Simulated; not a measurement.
# Electron bands of Cu₂O

Cuprite (Cu₂O), cubic, space group Pn3̄m (No. 224); a = 4.260 Å. The bands below were calculated with the PBE functional (a plane-wave cutoff of 420 eV and 5 × 5 × 5 k-points). Dots are the computed points. Zero is the top of the valence band.

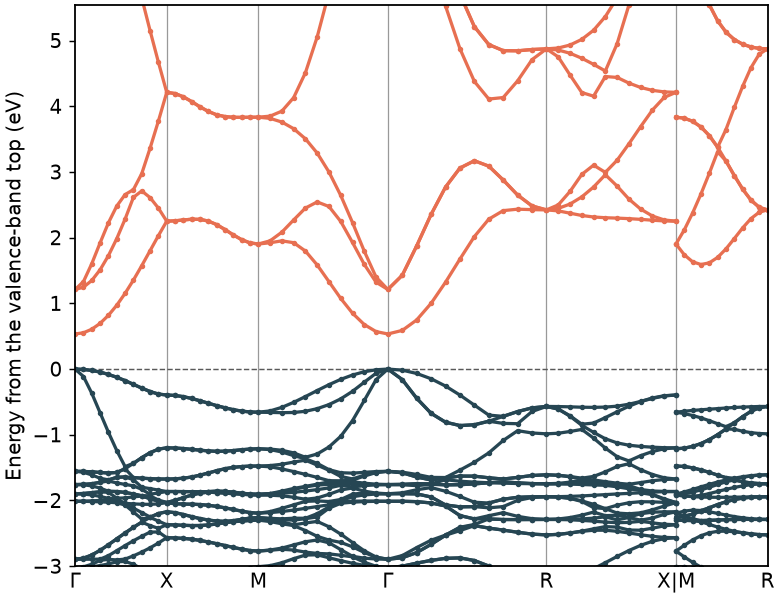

Both band edges lie at Γ on this path. The gap is 0.53 eV and direct on this path, to within 0.01 eV. PBE as a rule gives too small a gap, so the measured one is probably larger.

Run time: 5.1 s on 4 threads of Arm Neoverse N1, shared host (SCF and bands, PBE, Cu2O, 6 atoms, k-mesh 5×5×5, cutoff 420 eV).
